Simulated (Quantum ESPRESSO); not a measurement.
**IrRu: relaxation of cell and atoms (part 1 of 3)**

- system: IrRu (R-3m, 2 atoms in the cell)
- method: Kohn-Sham DFT of a periodic cell, PBEsol with rVV10, GBRV 1.5 PBEsol, no spin polarisation (Quantum ESPRESSO 7.5)

The structure derives from a Materials Project entry.

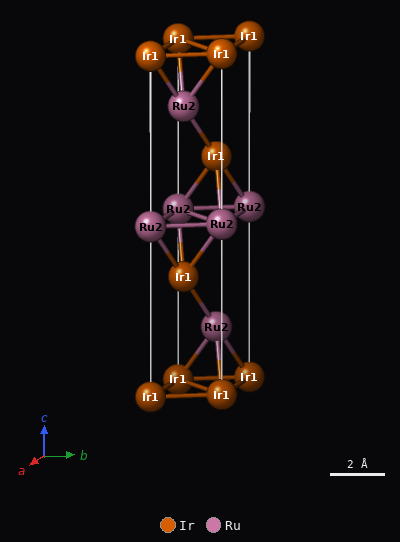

*The input geometry (ball-and-stick view of the cell 3 times as large as that of the calculation, set on its symmetry axes, seen slightly off an axis; atoms are numbered from 1 in the order of the input). An atom can appear more than once, as a periodic image.*

Near neighbours in the periodic cell (some may lie outside the picture): Ir has 6 Ir at 2.70 Å and 6 Ru at 2.71 Å; Ru has 6 Ir at 2.71 Å and 6 Ru at 2.70 Å.

Input:
```
&CONTROL
  calculation = 'vc-relax'
  prefix = 'pwscf'
  outdir = './tmp'
  pseudo_dir = './pseudo'
  tprnfor = .true.
  tstress = .true.
  disk_io = 'low'
  nstep = 40
  forc_conv_thr = 0.0004
  etot_conv_thr = 1d-05
/
&SYSTEM
  ibrav = 0
  nat = 2
  ntyp = 2
  ecutwfc = 45
  ecutrho = 360
  nbnd = 23
  input_dft = 'sla+pw+psx+psc+vv10'
  occupations = 'smearing'
  smearing = 'fd'
  degauss = 0.00367493
/
&ELECTRONS
  conv_thr = 4d-10
  electron_maxstep = 120
  mixing_beta = 0.5
/
&IONS
  ion_dynamics = 'bfgs'
/
&CELL
  cell_dynamics = 'bfgs'
  press = 0
  press_conv_thr = 0.3
/
ATOMIC_SPECIES
Ir   192.2170 ir_pbesol_v1.2.uspp.F.UPF
Ru   101.0700 ru_pbesol_v1.2.uspp.F.UPF
CELL_PARAMETERS angstrom
   1.3481429083    0.7783506710    4.4257826307
  -1.3481429083    0.7783506710    4.4257826307
   0.0000000000   -1.5567013420    4.4257826307
ATOMIC_POSITIONS angstrom
Ir     0.0000000000    0.0000000000    0.0000000000
Ru     0.0000000000    0.0000000000    6.6386739460
K_POINTS automatic
11 11 11 0 0 0
```

Run as:
```bash
OMP_NUM_THREADS=1 mpirun -n 2 pw.x -nk 2 -in pw.in > pw.out
```

What the program printed:
```
This program is part of the open-source Quantum ESPRESSO suite
     for quantum simulation of materials; please cite
         "P. Giannozzi et al., J. Phys.:Condens. Matter 21 395502 (2009);
         "P. Giannozzi et al., J. Phys.:Condens. Matter 29 465901 (2017);
         "P. Giannozzi et al., J. Chem. Phys. 152 154105 (2020);
          URL
     in publications or presentations arising from this work. More details at

     IMPORTANT: XC functional enforced from input :
     Exchange-correlation= SLA+PW+PSX+PSC+VV10
                           (   1   4  10   8  26   0   0)
     Any further DFT definition will be discarded
     Please, verify this is what you really want

     Message from routine setup:
     using ibrav=0 with symmetry is DISCOURAGED, use correct ibrav instead

     K-points division:     npool     =       2
     Subspace diagonalization in iterative solution of the eigenvalue problem:
     a serial algorithm will be used

     G-vector sticks info
     --------------------
     sticks:   dense  smooth     PW     G-vecs:    dense   smooth      PW
     Sum        1245     615    227                21723     7667    1677

     Using Slab Decomposition

     bravais-lattice index     =            0
     lattice parameter (alat)  =       8.8658  a.u.
     unit-cell volume          =     188.0395 (a.u.)^3
     number of atoms/cell      =            2
     number of atomic types    =            2
     number of electrons       =        31.00
     number of Kohn-Sham states=           23
     kinetic-energy cutoff     =      45.0000  Ry
     charge density cutoff     =     360.0000  Ry
     scf convergence threshold =      4.0E-10
     mixing beta               =       0.5000
     number of iterations used =            8  plain     mixing
     energy convergence thresh.=      1.0E-05
     force convergence thresh. =      4.0E-04
     press convergence thresh. =      3.0E-01
     Exchange-correlation= SLA+PW+PSX+PSC+VV10
                           (   1   4  10   8  26   0   0)
     nstep                     =           40

     celldm(1)=   8.865791  celldm(2)=   0.000000  celldm(3)=   0.000000
     celldm(4)=   0.000000  celldm(5)=   0.000000  celldm(6)=   0.000000

     crystal axes: (cart. coord. in units of alat)
               a(1) = (   0.287354   0.165904   0.943347 )
               a(2) = (  -0.287354   0.165904   0.943347 )
               a(3) = (   0.000000  -0.331808   0.943347 )

     reciprocal axes: (cart. coord. in units 2 pi/alat)
               b(1) = (  1.740014  1.004597  0.353352 )
               b(2) = ( -1.740014  1.004597  0.353352 )
               b(3) = (  0.000000 -2.009195  0.353352 )

     PseudoPot. # 1 for Ir read from file:
     ir_pbesol_v1.2.uspp.F.UPF
     Pseudo is Ultrasoft + core correction, Zval = 15.0
     Generated by new atomic code, or converted to UPF format
     Using radial grid of  983 points,  7 beta functions with:
                l(1) =   0
                l(2) =   0
                l(3) =   1
                l(4) =   1
                l(5) =   1
                l(6) =   2
                l(7) =   2
     Q(r) pseudized with  8 coefficients,  rinner =    1.400   1.400   1.400
                                                       1.400   1.400

     PseudoPot. # 2 for Ru read from file:
     ru_pbesol_v1.2.uspp.F.UPF
     Pseudo is Ultrasoft + core correction, Zval = 16.0
     Generated by new atomic code, or converted to UPF format
     Using radial grid of  967 points,  6 beta functions with:
                l(1) =   0
                l(2) =   0
                l(3) =   1
                l(4) =   1
                l(5) =   2
                l(6) =   2
     Q(r) pseudized with  8 coefficients,  rinner =    1.300   1.300   1.300
                                                       1.300   1.300

     atomic species   valence    mass     pseudopotential
     Ir               15.00   192.21700     Ir( 1.00)
     Ru               16.00   101.07000     Ru( 1.00)

     12 Sym. Ops., with inversion, found

   Cartesian axes

     site n.     atom                  positions (alat units)
         1        Ir     tau(   1) = (   0.0000000   0.0000000   0.0000000  )
         2        Ru     tau(   2) = (   0.0000000   0.0000000   1.4150205  )

     number of k points=   146  Fermi-Dirac smearing, width (Ry)=  0.0037

     Number of k-points >= 100: set verbosity='high' to print them.

     Dense  grid:    21723 G-vectors     FFT dimensions: (  54,  54,  54)

     Smooth grid:     7667 G-vectors     FFT dimensions: (  40,  40,  40)

     Initial potential from superposition of free atoms

     starting charge      29.5000, renormalised to      31.0000

     negative rho (up, down):  4.494E-01 0.000E+00

Carrying out rVV10 run using the following parameters:
Nqs =      20    Nr_points =    1024   r_max =   100.000
b_value =  6.30000    beta =  0.00901
     q_mesh =  0.00010000  0.00030000  0.00058939  0.00100810
               0.00161396  0.00249058  0.00375900  0.00559430
               0.00824984  0.01209221  0.01765183  0.02569619
               0.03733578  0.05417739  0.07854596  0.11380545
               0.16482331  0.23864234  0.34545298  0.50000000

Gradients computed in Reciprocal space

     Starting wfcs are   25 randomized atomic wfcs

     Self-consistent Calculation

     iteration #  1     ecut=    45.00 Ry     beta= 0.50
     Davidson diagonalization with overlap
     ethr =  1.00E-02,  avg # of iterations =  4.7

     negative rho (up, down):  3.708E-01 0.000E+00

     total energy              =    -373.89485113 Ry
     estimated scf accuracy    <       4.28635368 Ry

     iteration #  2     ecut=    45.00 Ry     beta= 0.50
     Davidson diagonalization with overlap
     ethr =  1.00E-02,  avg # of iterations =  2.5

     negative rho (up, down):  3.871E-01 0.000E+00

     total energy              =    -373.98046559 Ry
     estimated scf accuracy    <      15.51896014 Ry

     iteration #  3     ecut=    45.00 Ry     beta= 0.50
     Davidson diagonalization with overlap
     ethr =  1.00E-02,  avg # of iterations =  2.0

     negative rho (up, down):  3.818E-01 0.000E+00

     total energy              =    -375.69286809 Ry
     estimated scf accuracy    <       0.14950424 Ry

     iteration #  4     ecut=    45.00 Ry     beta= 0.50
     Davidson diagonalization with overlap
     ethr =  4.82E-04,  avg # of iterations =  3.0

     negative rho (up, down):  3.839E-01 0.000E+00

     total energy              =    -375.71010917 Ry
     estimated scf accuracy    <       0.07383244 Ry

     iteration #  5     ecut=    45.00 Ry     beta= 0.50
     Davidson diagonalization with overlap
     ethr =  2.38E-04,  avg # of iterations =  2.5

     negative rho (up, down):  3.826E-01 0.000E+00

     total energy              =    -375.71785400 Ry
     estimated scf accuracy    <       0.01339151 Ry

     iteration #  6     ecut=    45.00 Ry     beta= 0.50
     Davidson diagonalization with overlap
     ethr =  4.32E-05,  avg # of iterations =  3.4

     negative rho (up, down):  3.829E-01 0.000E+00

     total energy              =    -375.71951841 Ry
     estimated scf accuracy    <       0.00266310 Ry

     iteration #  7     ecut=    45.00 Ry     beta= 0.50
     Davidson diagonalization with overlap
     ethr =  8.59E-06,  avg # of iterations =  3.4

     negative rho (up, down):  3.830E-01 0.000E+00

     total energy              =    -375.71967376 Ry
     estimated scf accuracy    <       0.00002879 Ry

     iteration #  8     ecut=    45.00 Ry     beta= 0.50
     Davidson diagonalization with overlap
     ethr =  9.29E-08,  avg # of iterations =  2.8

     negative rho (up, down):  3.829E-01 0.000E+00

     total energy              =    -375.71967642 Ry
     estimated scf accuracy    <       0.00000250 Ry

     iteration #  9     ecut=    45.00 Ry     beta= 0.50
     Davidson diagonalization with overlap
     ethr =  8.06E-09,  avg # of iterations =  2.2

     negative rho (up, down):  3.829E-01 0.000E+00

     total energy              =    -375.71967686 Ry
     estimated scf accuracy    <       0.00000031 Ry

     iteration # 10     ecut=    45.00 Ry     beta= 0.50
     Davidson diagonalization with overlap
     ethr =  1.00E-09,  avg # of iterations =  1.6

     negative rho (up, down):  3.829E-01 0.000E+00

     total energy              =    -375.71967687 Ry
     estimated scf accuracy    <       0.00000005 Ry

     iteration # 11     ecut=    45.00 Ry     beta= 0.50
     Davidson diagonalization with overlap
     ethr =  1.50E-10,  avg # of iterations =  1.6

     negative rho (up, down):  3.829E-01 0.000E+00

     total energy              =    -375.71967688 Ry
     estimated scf accuracy    <          4.1E-09 Ry

     iteration # 12     ecut=    45.00 Ry     beta= 0.50
     Davidson diagonalization with overlap
     ethr =  1.31E-11,  avg # of iterations =  2.3

     negative rho (up, down):  3.829E-01 0.000E+00

     End of self-consistent calculation

     Number of k-points >= 100: set verbosity='high' to print the bands.

     the Fermi energy is    23.9672 ev

!    total energy              =    -375.71967688 Ry
     estimated scf accuracy    <          1.3E-11 Ry
     smearing contrib. (-TS)   =      -0.00103024 Ry
     internal energy E=F+TS    =    -375.71864663 Ry

     The total energy is F=E-TS. E is the sum of the following terms:
     one-electron contribution =     -40.70940807 Ry
     hartree contribution      =      46.04704159 Ry
     xc contribution           =     -75.73145247 Ry
     ewald contribution        =    -305.32482768 Ry

     convergence has been achieved in  12 iterations

     negative rho (up, down):  3.829E-01 0.000E+00

     Forces acting on atoms (cartesian axes, Ry/au):

     atom    1 type  1   force =    -0.00000000   -0.00000000    0.00000000
     atom    2 type  2   force =     0.00000000    0.00000000   -0.00000000

     Total force =     0.000000     Total SCF correction =     0.000000

     Computing stress (Cartesian axis) and pressure

     negative rho (up, down):  3.829E-01 0.000E+00
          total   stress  (Ry/bohr**3)                   (kbar)     P=     -127.92
  -0.00081534  -0.00000000   0.00000000         -119.94       -0.00        0.00
   0.00000000  -0.00081534  -0.00000000            0.00     -119.94       -0.00
  -0.00000000   0.00000000  -0.00097814           -0.00        0.00     -143.89

     BFGS Geometry Optimization
     Energy error            =      1.1E-02 Ry
     Gradient error          =      2.4E-25 Ry/Bohr
     Cell gradient error     =      1.4E+02 kbar

     number of scf cycles    =   1
     number of bfgs steps    =   0

     enthalpy           new  =    -375.7196768764 Ry

     new trust radius        =       0.0670650216 bohr
     new conv_thr            =       0.0000000004 Ry

     new unit-cell volume =    176.03919 a.u.^3 (    26.08632 Ang^3 )
     density =     18.66935 g/cm^3

CELL_PARAMETERS (angstrom)
   1.320663114   0.762485205   4.317556640
  -1.320663114   0.762485205   4.317556640
   0.000000000  -1.524970409   4.317556640

ATOMIC_POSITIONS (angstrom)
Ir              -0.0000000000       -0.0000000000        0.0000000000
Ru               0.0000000000        0.0000000000        6.4763349601

     NEW-OLD atomic charge density approx. for the potential
     New effective cutoffs (rho, wfc):  376.99   47.28

     negative rho (up, down):  3.810E-01 0.000E+00

     Self-consistent Calculation

     iteration #  1     ecut=    45.00 Ry     beta= 0.50
     Davidson diagonalization with overlap
     ethr =  1.00E-06,  avg # of iterations =  7.9

     negative rho (up, down):  3.821E-01 0.000E+00

     total energy              =    -375.71986835 Ry
     estimated scf accuracy    <       0.00139497 Ry

     iteration #  2     ecut=    45.00 Ry     beta= 0.50
     Davidson diagonalization with overlap
     ethr =  4.50E-06,  avg # of iterations =  2.0

     negative rho (up, down):  3.816E-01 0.000E+00

     total energy              =    -375.71922071 Ry
     estimated scf accuracy    <       0.01034825 Ry

     iteration #  3     ecut=    45.00 Ry     beta= 0.50
     Davidson diagonalization with overlap
     ethr =  4.50E-06,  avg # of iterations =  2.0

     negative rho (up, down):  3.817E-01 0.000E+00

     total energy              =    -375.72032946 Ry
     estimated scf accuracy    <       0.00052385 Ry

     iteration #  4     ecut=    45.00 Ry     beta= 0.50
     Davidson diagonalization with overlap
     ethr =  1.69E-06,  avg # of iterations =  1.0

     negative rho (up, down):  3.817E-01 0.000E+00

     total energy              =    -375.72037482 Ry
     estimated scf accuracy    <       0.00000586 Ry

     iteration #  5     ecut=    45.00 Ry     beta= 0.50
     Davidson diagonalization with overlap
     ethr =  1.89E-08,  avg # of iterations =  1.2

     negative rho (up, down):  3.818E-01 0.000E+00

     total energy              =    -375.72037546 Ry
     estimated scf accuracy    <       0.00000033 Ry

     iteration #  6     ecut=    45.00 Ry     beta= 0.50
     Davidson diagonalization with overlap
     ethr =  1.08E-09,  avg # of iterations =  2.5

     negative rho (up, down):  3.818E-01 0.000E+00

     total energy              =    -375.72037552 Ry
     estimated scf accuracy    <       0.00000007 Ry

     iteration #  7     ecut=    45.00 Ry     beta= 0.50
     Davidson diagonalization with overlap
     ethr =  2.33E-10,  avg # of iterations =  1.5

     negative rho (up, down):  3.818E-01 0.000E+00

     total energy              =    -375.72037553 Ry
     estimated scf accuracy    <          1.1E-09 Ry

     iteration #  8     ecut=    45.00 Ry     beta= 0.50
     Davidson diagonalization with overlap
     ethr =  3.64E-12,  avg # of iterations =  3.3

     negative rho (up, down):  3.818E-01 0.000E+00

     End of self-consistent calculation

     Number of k-points >= 100: set verbosity='high' to print the bands.

     the Fermi energy is    26.0151 ev

!    total energy              =    -375.72037553 Ry
     estimated scf accuracy    <          9.2E-11 Ry
     smearing contrib. (-TS)   =      -0.00091029 Ry
     internal energy E=F+TS    =    -375.71946524 Ry
```

Time and hardware: the Quantum ESPRESSO run behind this (2 atoms in its input) took 5.2 min on 2 MPI ranks of Arm Neoverse V2. The host was shared with other jobs.
